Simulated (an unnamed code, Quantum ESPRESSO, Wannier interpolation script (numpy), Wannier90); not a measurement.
**CoS2: intrinsic spin Hall effect**

Aim: the intrinsic spin Hall conductivity of CoS2 and its change with filling.

Method: PBE with U = 1 eV on Co, plane waves, spinors with spin–orbit coupling; Wannier interpolation on the unnamed code's states.

### 1. The starting structure

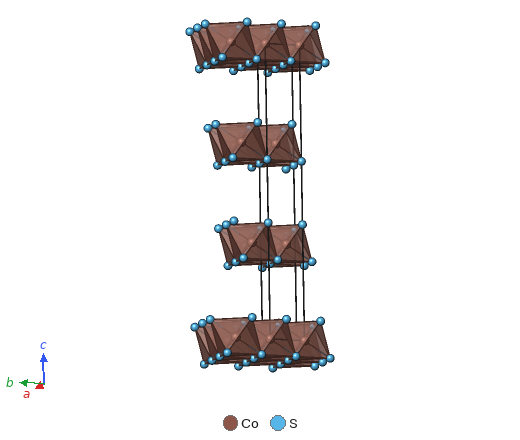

The cell as given, from a free direction (cobalt brown, sulfur blue). 2×2×1 cells are drawn. This picture shows the conventional cell, with its axes. Bonds to atoms that aren't drawn are left out. Some periodic images of atoms are drawn too.

The cell is taken from the Materials Project. The cell comes from a database of computed structures and need not be a phase that has been made.

### 2. Self-consistent run

Without spin–orbit coupling the anomalous Hall conductivity of a collinear magnet vanishes, so the run uses two-component states. It also sets the energy scale for the windows of the Wannier step. With the coupling on, the direction of the moments lowers the symmetry and decides which components may be finite. A path through the zone is solved too, as a test for the model.

Starting order: parallel moments, majority spin along (0.00, 0.00, 1.00).

The input, input.yaml:

```yaml
crystal:
  lattice:
    - [1.6048630541, 0.9265681163, 7.1001255987]
    - [-1.6048630541, 0.9265681163, 7.1001255987]
    - [0.0, -1.8531362326, 7.1001255987]
  atoms:
    - { symbol: Co, position: [0.0, 0.0, 0.0], spin: 3.0, spin_axis: [0.0, 0.0, 1.0] }
    - { symbol: S, position: [0.607073, 0.607073, 0.607073] }
    - { symbol: S, position: [0.392927, 0.392927, 0.392927] }
kpoints:
  mp_grid: { grid: [8, 8, 8] }
  band_path:
    path:
      - [0.0, 0.0, 0.0]
      - [0.5, 0.5, 0.5]
      - [0.821979791, 0.178020209, 0.5]
      - [0.5, -0.178020209, 0.178020209]
      - [0.5, 0.0, 0.0]
      - [0.0, 0.0, 0.0]
    npoints: 15
scf:
  occupations: { method: fermi_dirac, width: 0.05 }
  n_extra_bands: 9
  max_iter: 120
  mixing: { algorithm: anderson, beta: 0.05, ndim: 2 }
hamiltonian:
  xc: pbe
  pseudopotentials: { kind: nc_fr }
  hubbard: { sites: [{ species: Co, l: d, u_eff: 1.0 }], double_counting: fll }
magnetization:
  noncollinear: true
  spin_orbit: true
basis:
  ecutwfc: 1040.0
output:
  write_bands: true
  eigenvalues: true
checkpoint:
  write: ck
```

Started as:

```bash
dft run input.yaml --threads 4 --pin off --max-ram 9216MiB --backend cpu --events-out ev --progress --plain --runs-dir out
```

Numbers of over 12 decimals in the logs are rounded to 6 here.

Output:

```text
Warning: basis.ecutwfc = 1040 eV is below the records' recommended 1306.14654 eV, and the density's cutoff is lower with it unless basis.ecutrho_ratio is high enough to keep the records' density cutoff: compare with a run at a higher cutoff
basis.fft_grid_basis auto: the FFT boxes are laid along the combinations [[1, 0, -1], [0, 1, -1], [0, 0, 1]] of the cell's own vectors, 3.210, 3.210 and 7.338 Å long. The dense box has 36×36×80 points. Along the cell's own vectors, as sized, it would have 80×80×80, 4.94 times as many. Of the 6 symmetry operations that the crystal satisfies within crystal.symmetry.tolerance (time reversal apart; of a slab, those that  [...]
scf.n_extra_bands = 9 over 29 filled bands (N_el = 29.0): the run solves 38 bands
Engine: dft, aarch64-unknown-linux-gnu
Pseudopotentials: kind: nc_fr
Pseudopotential: Co, nc_fr, valence charge 17, recommended cutoff 1306.14654 eV (normal), Co.nc_fr.paw (PseudoDojo's, or run here from an input of PseudoDojo's: the run reads no file of this project's for it)
Pseudopotential: S, nc_fr, valence charge 6, recommended cutoff 707.496042 eV (normal), S.nc_fr.paw (PseudoDojo's, or run here from an input of PseudoDojo's: the run reads no file of this project's for it)
Functional definition: PBE
  parameter kappa = 0.804
  parameter beta = 0.066725
  exchange = pbe_x(kappa = kappa, mu = beta*pi^2/3)
  correlation = pbe_c(beta = beta)
Crystal: 3 atoms, lattice volume = 63.348 Å³
Basis set: ecut = 1040 eV, 4861 PW (Γ), FFT grids on a1−a3, a2−a3, a3
Bands: 38, of which v1, the nominal top of the filled ones, is band 29 counted from 1 (28 counted from 0)
Symmetry: 6 space group operations + 6 with time reversal
Magnetic group: BNS 166.101 (UNI 1331), of the structure as read, at distance tolerance 4.0e-5 Å
k-points: 65 of 512 (time reversal used)
Projection manifold: j_resolved (fully-relativistic pseudo-atomic orbitals)
Non-local potential: Co, projectors of the file, l = 0: 2, l = 1: 4, l = 2: 4
Non-local potential: S, projectors of the file, l = 0: 2, l = 1: 4, l = 2: 4
Initial density: superposition of atomic densities (chi_scale 0.1, normalization cell, long waves kept (reshape's long-wave potential 0.12 eV rms))
Starting moments: Σ|m| = 3 μB on 1 of 3 sites
Initial wavefunctions: pseudopotential atomic-orbital guess
Functional: x = pbe(κ = 0.804, μ = 0.219515), c = pbe(β = 0.066725)
SCF iter   1: F=—  HF=-4764.950901 eV  |F-HF|=—  |Δ(HF+E_count)|=         —  Δρ=2.23e-1  dr2=1.83e1  dr2_m=7.24e0  ethr=3.10e-3  |M|=5.58e-1 ∫|m|=9.20e-1 μB  |m|>n=0.0e0 m-floor=0.0e0 τ_xc=0.0e0 mc-row=0.0e0  β_m=0.05  ⟨swp⟩=11.3  Hψ=16065  notcnv=0  defer=15
preconditioner: auto → none  [metal: Δε(μ)=0.020 eV  Ē_g=9.327 eV  σ=0.050 eV  W_gap=0.10  n_scr=16 (ndim 2)  ℏωp=21.4 eV  f_vac=0.226  D(μ)=2.34/eV (n_scr^D=22)  sad-step TF]
[...]
spin-set hold released at iteration 16 (site moments' squared step at or under half its running peak, from the soft ceiling on): the magnetisation degrees of freedom join the quasi-Newton model from the next iteration; the mixer history was flushed
[...]
SCF iter 111: F=—  HF=-4764.271142 eV  |F-HF|=—  |Δ(HF+E_count)|=   1.32e-7  Δρ=9.76e-5  dr2=1.91e-7  dr2_m=1.48e-6  ethr=1.54e-11  |M|=4.70e-2 ∫|m|=4.79e-2 μB  |m|>n=0.0e0 m-floor=0.0e0 τ_xc=9.7e-6 mc-row=0.0e0  β_m=0.20  ⟨swp⟩=2.0  Hψ=3319  notcnv=0  κ⁻¹=1.0e0(r=1)
SCF iter 112: F=—  HF=-4764.271142 eV  |F-HF|=—  |Δ(HF+E_count)|=   1.13e-7  Δρ=9.79e-5  dr2=1.82e-7  dr2_m=1.49e-6  ethr=1.54e-11  |M|=4.71e-2 ∫|m|=4.80e-2 μB  |m|>n=0.0e0 m-floor=0.0e0 τ_xc=9.8e-6 mc-row=0.0e0  β_m=0.20  ⟨swp⟩=2.6  Hψ=3440  notcnv=0  κ⁻¹=1.0e0(r=1)
SCF iter 113: F=—  HF=-4764.271142 eV  |F-HF|=—  |Δ(HF+E_count)|=   8.89e-8  Δρ=9.77e-5  dr2=1.88e-7  dr2_m=1.49e-6  ethr=1.54e-11  |M|=4.70e-2 ∫|m|=4.79e-2 μB  |m|>n=0.0e0 m-floor=0.0e0 τ_xc=9.8e-6 mc-row=0.0e0  β_m=0.20  ⟨swp⟩=2.1  Hψ=2594  notcnv=0  κ⁻¹=1.0e0(r=1)
SCF iter 114: F=—  HF=-4764.271141 eV  |F-HF|=—  |Δ(HF+E_count)|=   2.02e-7  Δρ=9.74e-5  dr2=2.00e-7  dr2_m=1.46e-6  ethr=1.54e-11  |M|=4.67e-2 ∫|m|=4.76e-2 μB  |m|>n=0.0e0 m-floor=0.0e0 τ_xc=9.9e-6 mc-row=0.0e0  β_m=0.20  ⟨swp⟩=3.4  Hψ=4887  notcnv=0  κ⁻¹=1.0e0(r=1)
SCF iter 115: F=—  HF=-4764.271141 eV  |F-HF|=—  |Δ(HF+E_count)|=   1.69e-7  Δρ=9.77e-5  dr2=2.02e-7  dr2_m=1.45e-6  ethr=1.54e-11  |M|=4.65e-2 ∫|m|=4.74e-2 μB  |m|>n=0.0e0 m-floor=0.0e0 τ_xc=1.0e-5 mc-row=0.0e0  β_m=0.20  ⟨swp⟩=2.2  Hψ=4189  notcnv=0  κ⁻¹=1.0e0(r=1)
SCF iter 116: F=—  HF=-4764.271142 eV  |F-HF|=—  |Δ(HF+E_count)|=   3.09e-7  Δρ=9.83e-5  dr2=1.81e-7  dr2_m=1.48e-6  ethr=1.54e-11  |M|=4.69e-2 ∫|m|=4.78e-2 μB  |m|>n=0.0e0 m-floor=0.0e0 τ_xc=1.0e-5 mc-row=0.0e0  β_m=0.20  ⟨swp⟩=2.2  Hψ=4132  notcnv=0  κ⁻¹=1.0e0(r=1)
SCF iter 117: F=—  HF=-4764.271141 eV  |F-HF|=—  |Δ(HF+E_count)|=   3.42e-7  Δρ=9.80e-5  dr2=1.98e-7  dr2_m=1.45e-6  ethr=1.54e-11  |M|=4.65e-2 ∫|m|=4.74e-2 μB  |m|>n=0.0e0 m-floor=0.0e0 τ_xc=1.0e-5 mc-row=0.0e0  β_m=0.20  ⟨swp⟩=2.6  Hψ=4228  notcnv=0  κ⁻¹=1.0e0(r=1)
SCF iter 118: F=—  HF=-4764.271142 eV  |F-HF|=—  |Δ(HF+E_count)|=   3.58e-7  Δρ=9.90e-5  dr2=1.73e-7  dr2_m=1.49e-6  ethr=1.54e-11  |M|=4.69e-2 ∫|m|=4.78e-2 μB  |m|>n=0.0e0 m-floor=0.0e0 τ_xc=1.0e-5 mc-row=0.0e0  β_m=0.20  ⟨swp⟩=1.0  Hψ=6948  notcnv=0  κ⁻¹=1.0e0(r=1)
SCF iter 119: F=—  HF=-4764.271141 eV  |F-HF|=—  |Δ(HF+E_count)|=   6.02e-7  Δρ=9.75e-5  dr2=2.11e-7  dr2_m=1.43e-6  ethr=1.54e-11  |M|=4.62e-2 ∫|m|=4.70e-2 μB  |m|>n=0.0e0 m-floor=0.0e0 τ_xc=1.0e-5 mc-row=0.0e0  β_m=0.20  ⟨swp⟩=1.1  Hψ=7852  notcnv=0  κ⁻¹=1.0e0(r=1)
SCF iter 120: F=—  HF=-4764.271141 eV  |F-HF|=—  |Δ(HF+E_count)|=   3.79e-8  Δρ=9.79e-5  dr2=2.02e-7  dr2_m=1.44e-6  ethr=1.54e-11  |M|=4.62e-2 ∫|m|=4.71e-2 μB  |m|>n=0.0e0 m-floor=0.0e0 τ_xc=1.1e-5 mc-row=0.0e0  β_m=0.20  ⟨swp⟩=1.0  Hψ=4950  notcnv=0  κ⁻¹=1.0e0(r=1)
Occupation matrices written to <dir>
Error: did not converge after 120 iterations: magnetization_residual = 1.44e-6 (threshold 1.00e-7), which is the rows' dr2_mag_ev, or where dr2_mag_rotation_gated is false that less dr2_mag_rotation_ev, the part that one rigid rotation of the whole field explains, under the density mixer `anderson`; raise `scf.max_iter`, which need not help a stalled SCF, or adjust the magnetisation's mixing (`scf.mixing.beta_mag`, w [...]
```

Elapsed: 5.5 min, on 4 threads of Arm Neoverse V1, shared host; peak memory 1.7 GiB.

The column dr2 measures how far the density is from self-consistency, as an energy; F and HF (Harris–Foulkes) agree once it is small.

The run stopped without converging, so none of its numbers is a property of the system.

The program's message: “Error: did not converge after 120 iterations: magnetization_residual = 1.44e-6 (threshold 1.00e-7), which is the rows' dr2_mag_ev, or where dr2_mag_rotation_gated is false that less dr2_mag_rotation_e …”

### 3. Results

```json
{
  "Hall conductivities": "none obtained"
}
```

In words: The self-consistent run didn't converge, so no Wannier model was built.

[Logs and program files are shortened in this print: banners, set-up blocks, solver, clock and traceback lines can be left out without a mark of their own.]

[Logs are printed without paths, hosts, clocks, repeated set-up lines and the standing remarks that a program may print on its own settings, such as how far it seeks lower states.]

[Hosts, paths, dates, database ids (printed as entryN), source tags and the programs' standing remarks are cut or masked in the printed files.]

[Where a cell is said to come from a database of computed structures, the database is the Materials Project.]

[Lattice constants of own cells that a recipe calls measured were typed without a cited source.]

[This study's Quantum ESPRESSO runs used version 7.5.]
